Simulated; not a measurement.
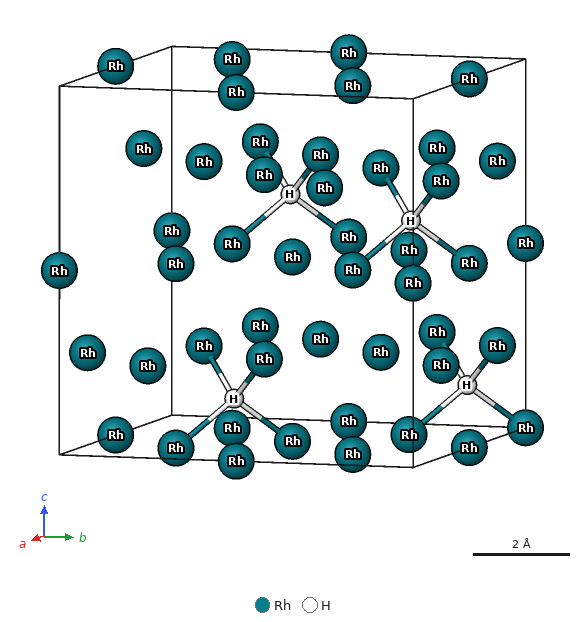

Figure 1. The input geometry (ball-and-stick view of the cell 4 times as large as that of the calculation, set on its symmetry axes, seen slightly off an axis).

**Geometry relaxation of Rh8H (part 1 of 2)**

System: Rh8H (F-43m, 9 atoms in the cell).
Method: DFT PBE, scalar-relativistic, plane waves, PAW, no spin polarisation.

The structure derives from an entry of the Crystallography Open Database. It belongs to a series of runs on one base structure; here: 1 H put on empty site 2 of 8 host cells, relaxed.

Input:
```yaml
crystal:
  lattice:
    - [0.0, 3.8835514486, 3.8835514486]
    - [3.8835514486, 0.0, 3.8835514486]
    - [3.8835514486, 3.8835514486, 0.0]
  atoms:
    - { symbol: Rh, position: [0.0, 0.0, 0.0] }
    - { symbol: Rh, position: [0.0, 0.0, 0.5] }
    - { symbol: Rh, position: [0.0, 0.5, 0.0] }
    - { symbol: Rh, position: [0.0, 0.5, 0.5] }
    - { symbol: Rh, position: [0.5, 0.0, 0.0] }
    - { symbol: Rh, position: [0.5, 0.0, 0.5] }
    - { symbol: Rh, position: [0.5, 0.5, 0.0] }
    - { symbol: Rh, position: [0.5, 0.5, 0.5] }
    - { symbol: H, position: [0.125, 0.125, 0.125] }
basis:
  ecutwfc: 420
kpoints:
  mp_grid: { grid: [4, 4, 4] }
hamiltonian:
  xc: pbe
scf:
  occupations: { method: gaussian, width: 0.1 }
output:
  forces: true
  stress: true
  eigenvalues: true
relax:
  adjacent_minimum: "off"
  f_tol: 0.0325
  max_steps: 70
  cell: { stress_tol: 0.24 }
```

Run on 2 threads of Arm Neoverse V2, 24 GiB of memory available, shared host.

Run as:
```bash
dft run input.yaml --threads 2 --pin off --max-ram 5120MiB --backend cpu --events-out ev --progress --plain --runs-dir out
```

Log:
```
Engine: dft, aarch64-unknown-linux-gnu
Pseudopotentials: kind: paw
Pseudopotential: Rh, paw, valence charge 17, recommended cutoff 420 eV (normal), Rh.paw
Pseudopotential: H, paw, valence charge 1, recommended cutoff 420 eV (normal), H.paw
Functional definition: PBE
  parameter kappa = 0.804
  parameter beta = 0.06672455060314922
  exchange = pbe_x(kappa = kappa, mu = beta*pi^2/3)
  correlation = pbe_c(beta = beta)
Crystal: 9 atoms, lattice volume = 117.143 Å³
Basis set: ecut = 420 eV, 2277 PW (Γ), exchange–correlation on 80×80×80 points (8 copies of the dense FFT grid, shifted against one another)
Bands: 83, of which v1, the nominal top of the filled ones, is band 69 counted from 1 (68 counted from 0)
Symmetry: 24 space group operations
Space group: F-43m (ITA 216), of the structure as read, at distance tolerance 4.9e-5 Å
k-points: 8 of 64 (time reversal used)
Non-local potential: Rh, projectors of the file, l = 0: 3, l = 1: 2, l = 2: 2, l = 3: 1
Non-local potential: H, projectors of the file, l = 0: 2, l = 1: 1
PAW form: soft (Blöchl's): semilocal exchange-correlation on the pseudo side does not see the compensation charge
PAW one-centre angular grid: Rh, 590 points (default); XC on 64 Gauss nodes
PAW one-centre angular grid: H, 110 points (default); XC on 64 Gauss nodes
Initial density: superposition of atomic densities (neutral atoms: chi_scale 0, normalization atom), corrected by the library's trained network
Initial wavefunctions: pseudopotential atomic-orbital guess
Functional: x = pbe(κ = 0.804, μ = 0.2195149727645171), c = pbe(β = 0.06672455060314922)
SCF iter   1: F=—  HF=-51237.995525 eV  |F-HF|=—  |Δ(HF+E_count)|=         —  Δρ=5.95e-3  dr2=2.18e-2  ethr=1.77e-3  ⟨swp⟩=5.1  Hψ=2069  notcnv=0  defer=12
preconditioner: auto → Kerker (q_TF=auto, 2.800 Å⁻¹)  [metal: Δε(μ)=0.028 eV  Ē_g=6.512 eV  σ=0.100 eV  W_gap=0.16  n_scr=50 (ndim 8)  ℏωp=29.3 eV  f_vac=0.000  D(μ)=15.56/eV (n_scr^D=258)]
SCF iter   2: F=—  HF=-51237.997158 eV  |F-HF|=—  |Δ(HF+E_count)|=   1.63e-3  Δρ=2.60e-3  dr2=4.93e-3  ethr=1.59e-5  ⟨swp⟩=2.0  Hψ=979  notcnv=0  defer=15
SCF iter   3: F=—  HF=-51237.997044 eV  |F-HF|=—  |Δ(HF+E_count)|=   1.15e-4  Δρ=6.98e-4  dr2=4.63e-4  ethr=3.60e-6  ⟨swp⟩=2.0  Hψ=867  notcnv=0  defer=15
SCF iter   4: F=—  HF=-51237.997033 eV  |F-HF|=—  |Δ(HF+E_count)|=   1.10e-5  Δρ=1.87e-4  dr2=3.17e-5  ethr=3.38e-7  ⟨swp⟩=2.0  Hψ=905  notcnv=0  defer=15
SCF iter   5: F=—  HF=-51237.997042 eV  |F-HF|=—  |Δ(HF+E_count)|=   9.80e-6  Δρ=4.61e-5  dr2=2.98e-6  ethr=2.31e-8  ⟨swp⟩=2.1  Hψ=1049  notcnv=0  defer=15
SCF iter   6: F=—  HF=-51237.997042 eV  |F-HF|=—  |Δ(HF+E_count)|=   7.88e-8  Δρ=1.68e-5  dr2=2.99e-7  ethr=2.18e-9  ⟨swp⟩=2.0  Hψ=824  notcnv=0  defer=15
SCF iter   7: F=-51237.997042 eV  HF=-51237.997042 eV  |F-HF|=1.00e-9  |Δ(HF+E_count)|=   2.31e-8  Δρ=3.04e-6  dr2=8.20e-9  ethr=7.30e-11  ⟨swp⟩=8.8  Hψ=2388  notcnv=0
SCF 1 converged in 7 iterations: F = -51237.997042 eV  dr2 = 8.20e-9
  greatest PAW one-centre occupation: 1.000 electrons in one spin orbital (limit 2), on the Rh atom at site 2 (counted from 0), in its partial waves of l = 0
relax step   1: F+E_penalty+E_count = -51237.99704229 eV  Δ(F+E_penalty+E_count) = +0.000e0 eV  max|allowed force component| = 1.071e0 eV/Å  Δτ_max = 0.0000 Å  P = -0.396 GPa  Ω = 117.143 Å³  (7 SCF iters, dr2 threshold 1.00e-7 eV, accepted)
Crystal: 9 atoms, lattice volume = 114.409 Å³
Basis set: ecut = 420 eV, 2229 PW (Γ), exchange–correlation on 80×80×80 points (8 copies of the dense FFT grid, shifted against one another)
Initial density: handed on by an earlier stage of this run
Initial wavefunctions: those handed on with the density
iter 1 solved again at ethr=7.03e-5 eV; its pass at ethr=3.10e-3 eV (dr2=9.63e-2 eV) is discarded
SCF iter   1: F=—  HF=-51238.236064 eV  |F-HF|=—  |Δ(HF+E_count)|=         —  Δρ=1.36e-2  dr2=9.74e-2  ethr=7.03e-5  ⟨swp⟩=1.6  Hψ=2713  notcnv=0
preconditioner: auto → Kerker (q_TF=auto, 2.811 Å⁻¹)  [metal: Δε(μ)=0.014 eV  Ē_g=6.666 eV  σ=0.100 eV  W_gap=0.08  n_scr=50 (ndim 8)  ℏωp=29.7 eV  f_vac=0.000  D(μ)=17.12/eV (n_scr^D=282)]
SCF iter   2: F=—  HF=-51238.232396 eV  |F-HF|=—  |Δ(HF+E_count)|=   3.67e-3  Δρ=7.20e-3  dr2=3.23e-2  ethr=7.03e-5  ⟨swp⟩=1.0  Hψ=664  notcnv=0
SCF iter   3: F=—  HF=-51238.229307 eV  |F-HF|=—  |Δ(HF+E_count)|=   3.09e-3  Δρ=8.40e-4  dr2=1.69e-3  ethr=2.36e-5  ⟨swp⟩=2.0  Hψ=855  notcnv=0
SCF iter   4: F=—  HF=-51238.229048 eV  |F-HF|=—  |Δ(HF+E_count)|=   2.59e-4  Δρ=3.58e-4  dr2=1.08e-4  ethr=1.23e-6  ⟨swp⟩=2.0  Hψ=948  notcnv=0
SCF iter   5: F=—  HF=-51238.229062 eV  |F-HF|=—  |Δ(HF+E_count)|=   1.36e-5  Δρ=1.00e-4  dr2=6.94e-6  ethr=7.89e-8  ⟨swp⟩=2.0  Hψ=982  notcnv=0
SCF iter   6: F=—  HF=-51238.229063 eV  |F-HF|=—  |Δ(HF+E_count)|=   7.17e-7  Δρ=3.92e-5  dr2=1.20e-6  ethr=6.57e-10  ⟨swp⟩=5.4  Hψ=2495  notcnv=0
SCF iter   7: F=-51238.229062 eV  HF=-51238.229062 eV  |F-HF|=1.58e-8  |Δ(HF+E_count)|=   1.25e-7  Δρ=1.40e-5  dr2=8.33e-8  ethr=6.57e-10  ⟨swp⟩=4.2  Hψ=2046  notcnv=0
SCF 2 converged in 7 iterations: F = -51238.229062 eV  dr2 = 8.33e-8
  greatest PAW one-centre occupation: 1.000 electrons in one spin orbital (limit 2), on the Rh atom at site 4 (counted from 0), in its partial waves of l = 0
relax step   2: F+E_penalty+E_count = -51238.22906240 eV  Δ(F+E_penalty+E_count) = -2.320e-1 eV  max|allowed force component| = 1.650e-1 eV/Å  Δτ_max = 0.0798 Å  P = +5.018 GPa  Ω = 114.409 Å³  energy of the carried Pulay correction = +2.144e-3 eV  (7 SCF iters, dr2 threshold 9.00e-7 eV, accepted)
Crystal: 9 atoms, lattice volume = 118.148 Å³
iter 1 solved again at ethr=7.82e-6 eV; its pass at ethr=3.10e-3 eV (dr2=1.07e-2 eV) is discarded
SCF iter   1: F=—  HF=-51238.255134 eV  |F-HF|=—  |Δ(HF+E_count)|=         —  Δρ=3.48e-3  dr2=1.23e-2  ethr=7.82e-6  ⟨swp⟩=1.8  Hψ=2621  notcnv=0
preconditioner: auto → Kerker (q_TF=auto, 2.796 Å⁻¹)  [metal: Δε(μ)=0.010 eV  Ē_g=6.415 eV  σ=0.100 eV  W_gap=0.06  n_scr=58 (ndim 8)  ℏωp=29.2 eV  f_vac=0.000  D(μ)=17.45/eV (n_scr^D=282)]
SCF iter   2: F=—  HF=-51238.253135 eV  |F-HF|=—  |Δ(HF+E_count)|=   2.00e-3  Δρ=1.85e-3  dr2=3.21e-3  ethr=7.82e-6  ⟨swp⟩=1.6  Hψ=849  notcnv=0
SCF iter   3: F=—  HF=-51238.252612 eV  |F-HF|=—  |Δ(HF+E_count)|=   5.23e-4  Δρ=3.50e-4  dr2=9.51e-5  ethr=2.35e-6  ⟨swp⟩=2.0  Hψ=927  notcnv=0
SCF iter   4: F=—  HF=-51238.252645 eV  |F-HF|=—  |Δ(HF+E_count)|=   3.25e-5  Δρ=5.28e-5  dr2=3.21e-6  ethr=6.94e-8  ⟨swp⟩=2.5  Hψ=959  notcnv=0
iter 5 did not close the SCF: its close was put off for the readings that it lacked (scf_convergence_deferred on its scf_iter line)
SCF iter   5: F=-51238.252645 eV  HF=-51238.252645 eV  |F-HF|=1.91e-7  |Δ(HF+E_count)|=   3.21e-7  Δρ=1.85e-5  dr2=4.62e-7  ethr=2.35e-9  ⟨swp⟩=2.9  Hψ=1234  notcnv=0
SCF iter   6: F=-51238.252645 eV  HF=-51238.252645 eV  |F-HF|=9.88e-9  |Δ(HF+E_count)|=   2.19e-8  Δρ=4.82e-6  dr2=2.72e-8  ethr=3.38e-10  ⟨swp⟩=2.1  Hψ=2121  notcnv=0
SCF 3 converged in 6 iterations: F = -51238.252645 eV  dr2 = 2.72e-8
relax step   3: F+E_penalty+E_count = -51238.25264523 eV  Δ(F+E_penalty+E_count) = -2.358e-2 eV  max|allowed force component| = 3.076e-2 eV/Å  Δτ_max = 0.0066 Å  P = -3.013 GPa  Ω = 118.148 Å³  energy of the carried Pulay correction = -7.758e-4 eV  (6 SCF iters, dr2 threshold 9.00e-7 eV, accepted)
Crystal: 9 atoms, lattice volume = 116.453 Å³
iter 1 solved again at ethr=3.40e-6 eV; its pass at ethr=3.10e-3 eV (dr2=4.66e-3 eV) is discarded
SCF iter   1: F=—  HF=-51238.269149 eV  |F-HF|=—  |Δ(HF+E_count)|=         —  Δρ=2.02e-3  dr2=4.49e-3  ethr=3.40e-6  ⟨swp⟩=1.4  Hψ=2613  notcnv=0
preconditioner: auto → Kerker (q_TF=auto, 2.803 Å⁻¹)  [metal: Δε(μ)=0.021 eV  Ē_g=6.500 eV  σ=0.100 eV  W_gap=0.12  n_scr=50 (ndim 8)  ℏωp=29.4 eV  f_vac=0.000  D(μ)=17.04/eV (n_scr^D=282)]
SCF iter   2: F=—  HF=-51238.268571 eV  |F-HF|=—  |Δ(HF+E_count)|=   5.78e-4  Δρ=1.04e-3  dr2=1.21e-3  ethr=3.27e-6  ⟨swp⟩=1.0  Hψ=664  notcnv=0
SCF iter   3: F=—  HF=-51238.268385 eV  |F-HF|=—  |Δ(HF+E_count)|=   1.86e-4  Δρ=2.01e-4  dr2=5.23e-5  ethr=8.87e-7  ⟨swp⟩=2.0  Hψ=923  notcnv=0
SCF iter   4: F=—  HF=-51238.268398 eV  |F-HF|=—  |Δ(HF+E_count)|=   1.26e-5  Δρ=4.04e-5  dr2=2.91e-6  ethr=3.82e-8  ⟨swp⟩=2.0  Hψ=895  notcnv=0
iter 5 did not close the SCF: its close was put off for the readings that it lacked (scf_convergence_deferred on its scf_iter line)
SCF iter   5: F=-51238.268398 eV  HF=-51238.268398 eV  |F-HF|=1.50e-7  |Δ(HF+E_count)|=   3.10e-7  Δρ=1.31e-5  dr2=2.91e-7  ethr=2.13e-9  ⟨swp⟩=2.0  Hψ=947  notcnv=0
SCF iter   6: F=-51238.268398 eV  HF=-51238.268398 eV  |F-HF|=6.50e-9  |Δ(HF+E_count)|=   3.97e-8  Δρ=3.50e-6  dr2=1.66e-8  ethr=2.12e-10  ⟨swp⟩=2.0  Hψ=2009  notcnv=0
SCF 4 converged in 6 iterations: F = -51238.268398 eV  dr2 = 1.66e-8
relax step   4: F+E_penalty+E_count = -51238.26839765 eV  Δ(F+E_penalty+E_count) = -1.575e-2 eV  max|allowed force component| = 3.069e-2 eV/Å  Δτ_max = 0.0075 Å  P = +0.372 GPa  Ω = 116.453 Å³  energy of the carried Pulay correction = +5.364e-4 eV  (6 SCF iters, dr2 threshold 9.00e-7 eV, accepted)
Crystal: 9 atoms, lattice volume = 116.626 Å³
iter 1 solved again at ethr=1.08e-7 eV; its pass at ethr=3.10e-3 eV (dr2=1.48e-4 eV) is discarded
SCF iter   1: F=—  HF=-51238.268876 eV  |F-HF|=—  |Δ(HF+E_count)|=         —  Δρ=5.46e-4  dr2=1.47e-4  ethr=1.08e-7  ⟨swp⟩=2.1  Hψ=2566  notcnv=0
preconditioner: auto → Kerker (q_TF=auto, 2.802 Å⁻¹)  [metal: Δε(μ)=0.024 eV  Ē_g=6.488 eV  σ=0.100 eV  W_gap=0.13  n_scr=50 (ndim 8)  ℏωp=29.4 eV  f_vac=0.000  D(μ)=17.16/eV (n_scr^D=282)]
SCF iter   2: F=—  HF=-51238.268872 eV  |F-HF|=—  |Δ(HF+E_count)|=   3.37e-6  Δρ=2.97e-4  dr2=5.52e-5  ethr=1.07e-7  ⟨swp⟩=1.0  Hψ=664  notcnv=0
SCF iter   3: F=—  HF=-51238.268867 eV  |F-HF|=—  |Δ(HF+E_count)|=   5.33e-6  Δρ=3.79e-5  dr2=2.99e-6  ethr=4.03e-8  ⟨swp⟩=2.0  Hψ=865  notcnv=0
iter 4 did not close the SCF: its close was put off for the readings that it lacked (scf_convergence_deferred on its scf_iter line)
SCF iter   4: F=-51238.268867 eV  HF=-51238.268867 eV  |F-HF|=8.62e-8  |Δ(HF+E_count)|=   5.17e-7  Δρ=1.15e-5  dr2=1.53e-7  ethr=2.19e-9  ⟨swp⟩=2.0  Hψ=928  notcnv=0
iter 5 did not close the SCF: its close was put off for the readings that it lacked (scf_convergence_deferred on its scf_iter line)
SCF iter   5: F=-51238.268867 eV  HF=-51238.268867 eV  |F-HF|=3.61e-9  |Δ(HF+E_count)|=   3.03e-8  Δρ=3.68e-6  dr2=9.68e-9  ethr=1.12e-10  ⟨swp⟩=2.0  Hψ=925  notcnv=0
SCF iter   6: F=-51238.268867 eV  HF=-51238.268867 eV  |F-HF|=2.04e-10  |Δ(HF+E_count)|=  7.64e-10  Δρ=8.62e-7  dr2=8.81e-10  ethr=7.07e-12  ⟨swp⟩=1.8  Hψ=1645  notcnv=0
SCF 5 converged in 6 iterations: F = -51238.268867 eV  dr2 = 8.81e-10
relax step   5: F+E_penalty+E_count = -51238.26886661 eV  Δ(F+E_penalty+E_count) = -4.690e-4 eV  max|allowed force component| = 6.481e-4 eV/Å  Δτ_max = 0.0038 Å  P = +0.004 GPa  Ω = 116.626 Å³  energy of the carried Pulay correction = +4.016e-4 eV  (6 SCF iters, dr2 threshold 3.45e-7 eV, accepted)
Initial wavefunctions: pseudopotential atomic-orbital guess (no wavefunctions were taken with the density)
iter 1 solved again at ethr=7.62e-8 eV; its pass at ethr=3.10e-3 eV (dr2=1.04e-4 eV) is discarded
SCF iter   1: F=—  HF=-51238.268467 eV  |F-HF|=—  |Δ(HF+E_count)|=         —  Δρ=1.43e-5  dr2=3.71e-8  ethr=7.62e-8  ⟨swp⟩=3.0  Hψ=3677  notcnv=0
preconditioner: auto → Kerker (q_TF=auto, 2.802 Å⁻¹)  [metal: Δε(μ)=0.024 eV  Ē_g=6.488 eV  σ=0.100 eV  W_gap=0.13  n_scr=50 (ndim 8)  ℏωp=29.4 eV  f_vac=0.000  D(μ)=17.15/eV (n_scr^D=282)]
SCF iter   2: F=—  HF=-51238.268439 eV  |F-HF|=—  |Δ(HF+E_count)|=   2.78e-5  Δρ=7.89e-6  dr2=1.09e-8  ethr=2.71e-11  ⟨swp⟩=2.9  Hψ=1297  notcnv=0
iter 3 did not close the SCF: its close was put off for the readings that it lacked (scf_convergence_deferred on its scf_iter line)
SCF iter   3: F=-51238.268439 eV  HF=-51238.268439 eV  |F-HF|=3.35e-10  |Δ(HF+E_count)|=   9.31e-9  Δρ=8.91e-7  dr2=6.31e-10  ethr=7.97e-12  ⟨swp⟩=2.0  Hψ=1205  notcnv=0
iter 4 did not close the SCF: its close was put off for the readings that it lacked (scf_convergence_deferred on its scf_iter line)
SCF iter   4: F=-51238.268439 eV  HF=-51238.268439 eV  |F-HF|=4.37e-11  |Δ(HF+E_count)|=  1.46e-11  Δρ=3.46e-7  dr2=9.39e-11  ethr=1.00e-12  ⟨swp⟩=1.0  Hψ=664  notcnv=0
iter 5 did not close the SCF: its close was put off for the readings that it lacked (scf_convergence_deferred on its scf_iter line)
SCF iter   5: F=-51238.268439 eV  HF=-51238.268439 eV  |F-HF|=1.46e-11  |Δ(HF+E_count)|=    0.00e0  Δρ=6.12e-8  dr2=5.96e-12  ethr=1.00e-12  ⟨swp⟩=1.0  Hψ=664  notcnv=0
iter 6 did not close the SCF: its close was put off for the readings that it lacked (scf_convergence_deferred on its scf_iter line)
SCF iter   6: F=-51238.268439 eV  HF=-51238.268439 eV  |F-HF|=7.28e-12  |Δ(HF+E_count)|=  7.28e-12  Δρ=2.51e-8  dr2=1.34e-12  ethr=1.00e-12  ⟨swp⟩=1.0  Hψ=664  notcnv=0
SCF iter   7: F=-51238.268439 eV  HF=-51238.268439 eV  |F-HF|=0.00e0  |Δ(HF+E_count)|=    0.00e0  Δρ=1.19e-8  dr2=7.44e-14  ethr=1.00e-12  ⟨swp⟩=1.0  Hψ=1360  notcnv=0
SCF 6 converged in 7 iterations: F = -51238.268439 eV  dr2 = 7.44e-14
relax step   6: F+E_penalty+E_count = -51238.26843921 eV  Δ(F+E_penalty+E_count) = +4.274e-4 eV  max|allowed force component| = 6.108e-4 eV/Å  Δτ_max = 0.0000 Å  P = +0.007 GPa  Ω = 116.626 Å³  stress off target by 7.07e-3 GPa  SCF on the basis re-selected at this cell (its energy is not comparable with the rows above)  (7 SCF iters)
```

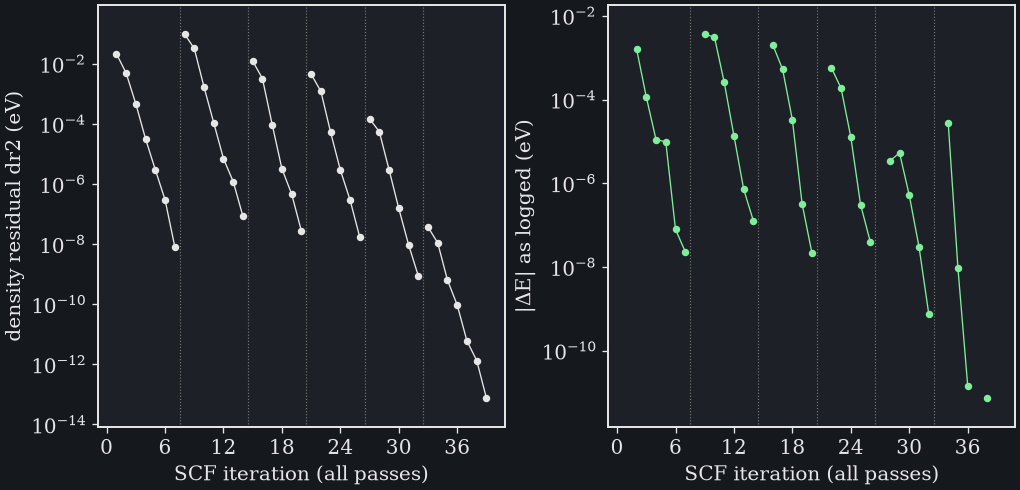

Figure 2. Convergence of the self-consistent field: density residual dr2 and size of the energy change against the SCF iteration. The dotted lines part the SCF passes of the relaxation: geometry steps, rejected trials and re-solves on a re-selected basis. The 6 passes take 6 to 7 iterations each, 39 in all.

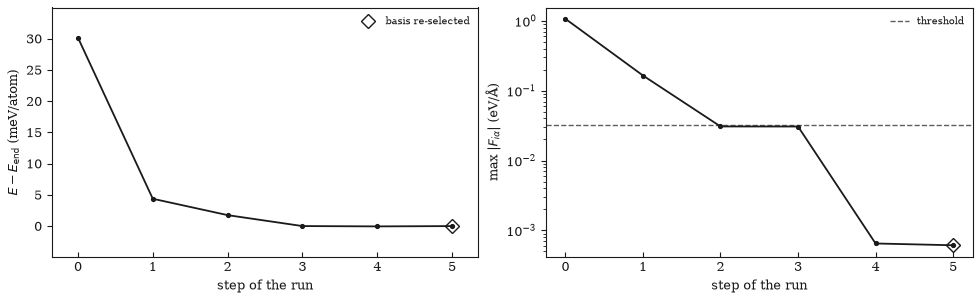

Figure 3. Progress of the relaxation, step by step (the first geometry is step 0 here and step 1 in the log).

Time and hardware: the PBE cell relaxation behind this (9 atoms in its input) took 19 s of wall time on 2 threads of Arm Neoverse V2. The machine was shared, and the program was a development build.
